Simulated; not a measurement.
Single-point calculation of ZnAg

The run: single-point calculation of ZnAg (Pm, 2 atoms in the cell). Method and program: DFT LDA, scalar-relativistic, plane waves, PAW, no spin polarisation.

The structure derives from an entry of the Crystallography Open Database. Figures and captions count atoms from 1; the log counts them from 0 in places.

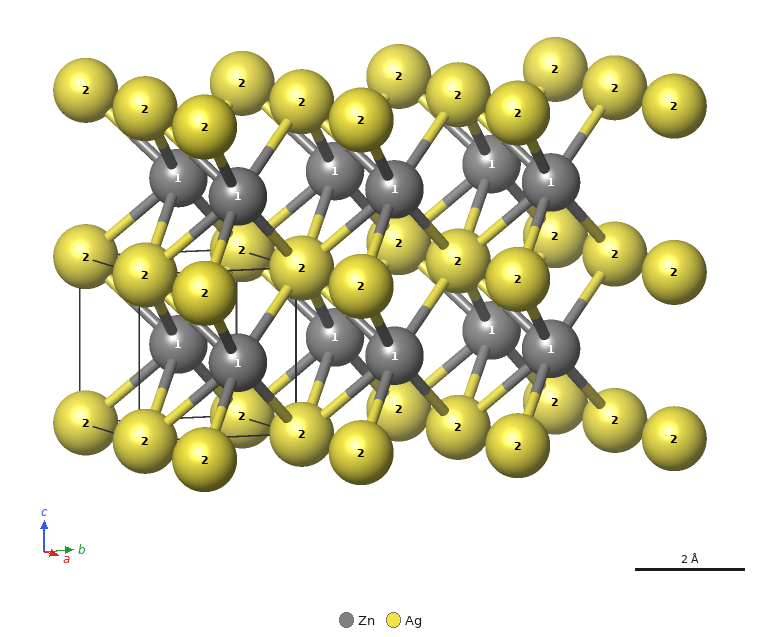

*The structure as given in the input (ball-and-stick view of the cell of the calculation, repeated 2 × 3 × 2, seen slightly off an axis; atoms are numbered from 1 in the order of the input).*

### Input
```yaml
crystal:
  lattice:
    - [3.0761018291, 0.0, 0.0]
    - [0.0, 3.0761018291, 0.0]
    - [0.0, 0.0, 3.0761018291]
  atoms:
    - { symbol: Zn, position: [0.4463606834, 0.4597542582, 0.5] }
    - { symbol: Ag, position: [0.0325113288, 0.0243933485, 0.0] }
basis:
  ecutwfc: 520.0
kpoints:
  mp_grid: { grid: [14, 14, 14] }
hamiltonian:
  xc: lda
scf:
  occupations: { method: gaussian, width: 0.15 }
output:
  forces: true
  stress: true
  eigenvalues: true
```

Run on 1 thread of Arm Neoverse V1, 24 GiB of memory available, shared host.

Launch command:
```bash
dft run input.yaml --threads 1 --pin off --max-ram 2048MiB --backend cpu --events-out ev --progress --plain --runs-dir out
```

### What the program printed
```
Engine: dft, aarch64-unknown-linux-gnu
Pseudopotentials: kind: paw
Pseudopotential: Zn, paw, valence charge 12, recommended cutoff 420 eV (normal), Zn.paw
Pseudopotential: Ag, paw, valence charge 19, recommended cutoff 420 eV (normal), Ag.paw
Functional definition: SPW92
  exchange = slater_x
  correlation = pw_c
Crystal: 2 atoms, lattice volume = 29.107 Å³
Basis set: ecut = 520 eV, 751 PW (Γ)
Bands: 20, of which v1, the nominal top of the filled ones, is band 16 counted from 1 (15 counted from 0)
Symmetry: 2 space group operations
Space group: Pm (ITA 6), of the structure as read, at distance tolerance 3.1e-5 Å
k-points: 800 of 2744 (time reversal used)
Non-local potential: Zn, projectors of the file, l = 0: 2, l = 1: 2, l = 2: 3, l = 3: 1
Non-local potential: Ag, projectors of the file, l = 0: 3, l = 1: 2, l = 2: 2, l = 3: 1
PAW form: soft (Blöchl's): semilocal exchange-correlation on the pseudo side does not see the compensation charge
PAW frozen core: Zn, regenerated for the run's functional, and the local potential with it (the file was generated under x = pbe(κ = 0.804, μ = 0.2195149727645171), c = pbe(β = 0.06672455060314922))
PAW frozen core: Ag, regenerated for the run's functional, and the local potential with it (the file was generated under x = pbe(κ = 0.804, μ = 0.2195149727645171), c = pbe(β = 0.06672455060314922))
PAW one-centre angular grid: Zn, 590 points (default); XC on 64 Gauss nodes
PAW one-centre angular grid: Ag, 590 points (default); XC on 64 Gauss nodes
Initial density: superposition of atomic densities (neutral atoms: chi_scale 0, normalization atom), corrected by the library's trained network
Initial wavefunctions: pseudopotential atomic-orbital guess
Functional: x = slater, c = lda
SCF iter   1: F=—  HF=-10704.296444 eV  |F-HF|=—  |Δ(HF+E_count)|=         —  Δρ=1.09e-2  dr2=2.65e-2  ethr=1.77e-3  ⟨swp⟩=5.0  Hψ=68246  notcnv=0
preconditioner: auto → none  [metal: Δε(μ)=0.104 eV  Ē_g=13.329 eV  σ=0.150 eV  W_gap=0.34  n_scr=6 (ndim 8)  ℏωp=33.0 eV  f_vac=0.000  D(μ)=0.44/eV (n_scr^D=0)  sad-step TF]
SCF iter   2: F=—  HF=-10704.289825 eV  |F-HF|=—  |Δ(HF+E_count)|=   6.62e-3  Δρ=3.29e-3  dr2=1.89e-3  ethr=8.56e-5  ⟨swp⟩=2.9  Hψ=36157  notcnv=0
SCF iter   3: F=—  HF=-10704.289541 eV  |F-HF|=—  |Δ(HF+E_count)|=   2.84e-4  Δρ=2.46e-3  dr2=8.45e-4  ethr=6.08e-6  ⟨swp⟩=2.0  Hψ=24945  notcnv=0
SCF iter   4: F=—  HF=-10704.289329 eV  |F-HF|=—  |Δ(HF+E_count)|=   2.12e-4  Δρ=7.50e-4  dr2=6.38e-5  ethr=2.73e-6  ⟨swp⟩=2.0  Hψ=24721  notcnv=0
SCF iter   5: F=—  HF=-10704.289309 eV  |F-HF|=—  |Δ(HF+E_count)|=   2.08e-5  Δρ=2.93e-4  dr2=8.81e-6  ethr=2.06e-7  ⟨swp⟩=2.7  Hψ=28119  notcnv=0
SCF iter   6: F=—  HF=-10704.289309 eV  |F-HF|=—  |Δ(HF+E_count)|=   9.15e-8  Δρ=6.09e-5  dr2=3.70e-7  ethr=2.84e-8  ⟨swp⟩=2.1  Hψ=27989  notcnv=0
SCF iter   7: F=-10704.289309 eV  HF=-10704.289309 eV  |F-HF|=1.12e-9  |Δ(HF+E_count)|=   3.54e-8  Δρ=7.63e-6  dr2=6.56e-9  ethr=3.23e-10  ⟨swp⟩=6.6  Hψ=70706  notcnv=0
SCF 1 converged in 7 iterations: F = -10704.289309 eV  dr2 = 6.56e-9
  greatest PAW one-centre occupation: 1.002 electrons in one spin orbital (limit 2), on the Ag atom at site 1 (counted from 0), in its partial waves of l = 0
```

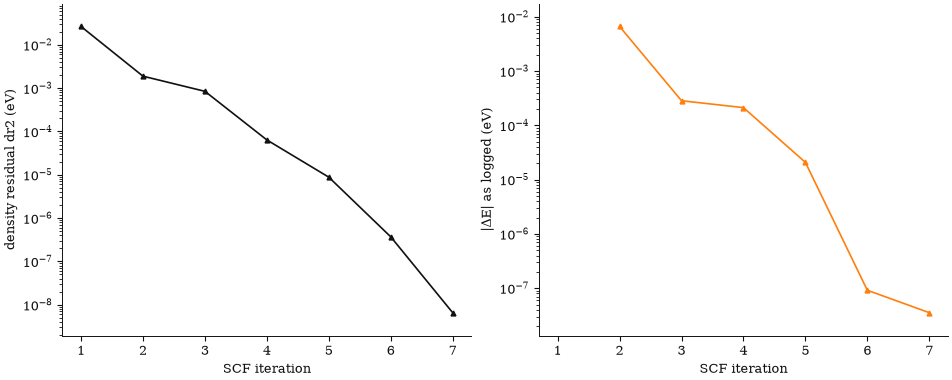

*Convergence of the self-consistent field: density residual dr2 and size of the energy change against the SCF iteration.*

The residual falls at every step.

```
SCF converged after 7 iterations
Free energy (F): -10704.289309 eV
Harris-Foulkes:  -10704.289309 eV  (|F-HF|=1.12e-9)
Internal energy: -10704.284291 eV  (E = F + TS)
E sigma→0 (E₀):  -10704.286800 eV
Entropy (-TS):   -0.005017 eV (-2.509 meV/atom)
Fermi energy:    16.262017 eV
--- Per-component energies (eV) ---
  E_band       = -164.084980
  E_kinetic    = 661.842925
  E_local      = -3650.955479  (includes V_loc(G=0)·N_el)
  E_nonlocal   = 699.954974
  E_hartree    = 1611.397401
  E_xc         = -321.692946
  E_vxc        = -291.307656  (∫ρ·V_xc dr)
  E_paw        = -5523.615755  (= ΣΔE_a)
  E_vpaw       = -806.410624  (= ΣTr[D̂ρ^β])
  E_aug_tail   = 0.000044  (compensation charges beyond the density's cutoff)
  E_ewald      = -4183.497402
  E_core_change = 2.281949  (= ΣΔE_core)
  E_smearing   = -0.005017  (= −TS)
  E_closure    = 0.000000  (closes the sum)
  Σ components = -10704.289309   (vs F -10704.289309, Δ=0.00e0)
--- Forces (eV/Å), atoms counted from 1 ---
  atom   1  Zn     1.34409768     1.14037442     0.00000000
  atom   2  Ag    -1.34411680    -1.14038406     0.00000000
  max |Σ_I F_I| component: 1.91e-5 eV/Å
--- Stress (GPa, compression-positive) ---
        4.176501       5.525078       0.000000
        5.525078       5.797893       0.000000
        0.000000       0.000000       8.577106
  P = ⅓ Tr σ = 6.1838 GPa (61.838 kbar)
--- Band table (eV; the first three rows and the last of 800) ---
  k-point 0: bands = ["-76.5346", "-40.0716", "-40.0716", "-40.0303", "6.0837", "7.7996", "7.9271", "8.4616", "8.6573", "8.6987", "10.3378", "10.4928", "11.6454", "11.6649", "11.7747", "21.6820", "21.8957", "22.0678", "26.9058", "27.5734"]
  k-point 1: bands = ["-76.5345", "-40.0737", "-40.0715", "-40.0301", "6.1742", "7.8295", "7.9379", "8.4605", "8.6602", "8.6952", "10.3263", "10.5081", "11.6139", "11.6574", "11.7306", "20.9711", "22.0508", "22.2123", "27.0177", "27.5649"]
  k-point 2: bands = ["-76.5342", "-40.0796", "-40.0710", "-40.0297", "6.4413", "7.9115", "7.9717", "8.4583", "8.6673", "8.6832", "10.2956", "10.5524", "11.5266", "11.5667", "11.6821", "19.4943", "22.4802", "22.6190", "27.1082", "27.5218"]
  k-point 799: bands = ["-76.5279", "-40.1065", "-40.1061", "-40.0648", "8.2901", "8.3294", "8.3358", "8.9987", "9.0027", "9.3960", "9.5293", "9.5526", "12.1185", "12.1411", "18.0861", "19.6162", "19.6750", "20.4555", "21.2846", "22.1229"]
```

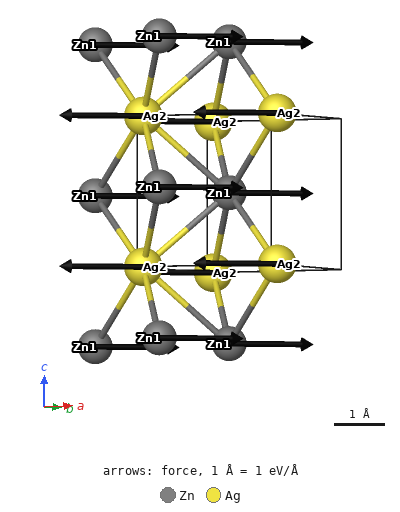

*Forces on the atoms as black arrows (ball-and-stick view of the cell of the calculation, seen at an oblique angle; bonded neighbours outside the cell are drawn too; atoms are numbered from 1 in the order of the input).*

The largest act on Ag2 (1.76 eV/Å); Zn1 (1.76 eV/Å). The geometry is not a stationary point of this energy.

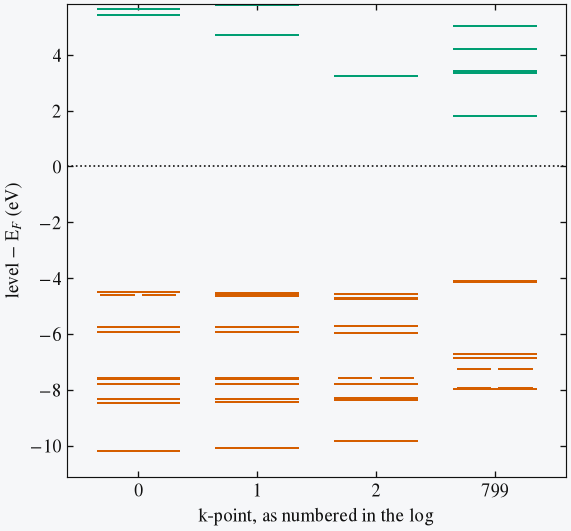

*Kohn–Sham levels near the Fermi level (dotted) at the few k-points that the log prints; levels within 0.02 eV of each other stand side by side.*

The system is metallic on the full mesh.

### Key numbers

```json
{"quantity": "outcome", "value": "converged"}
{"quantity": "space group (tolerance 0.01 Å)", "value": "Pm (6)"}
{"quantity": "electrons treated", "value": "31"}
{"quantity": "free energy", "value": "−10704.2893 eV"}
{"quantity": "Fermi energy", "value": "16.262 eV"}
{"quantity": "gap on the k-point mesh", "value": "none (metallic)"}
{"quantity": "pressure", "value": "6.18 GPa"}
{"quantity": "largest force (length of the vector)", "value": "1.763 eV/Å"}
{"quantity": "wall time", "value": "57 s"}
{"quantity": "peak memory", "value": "0.83 GiB"}
```
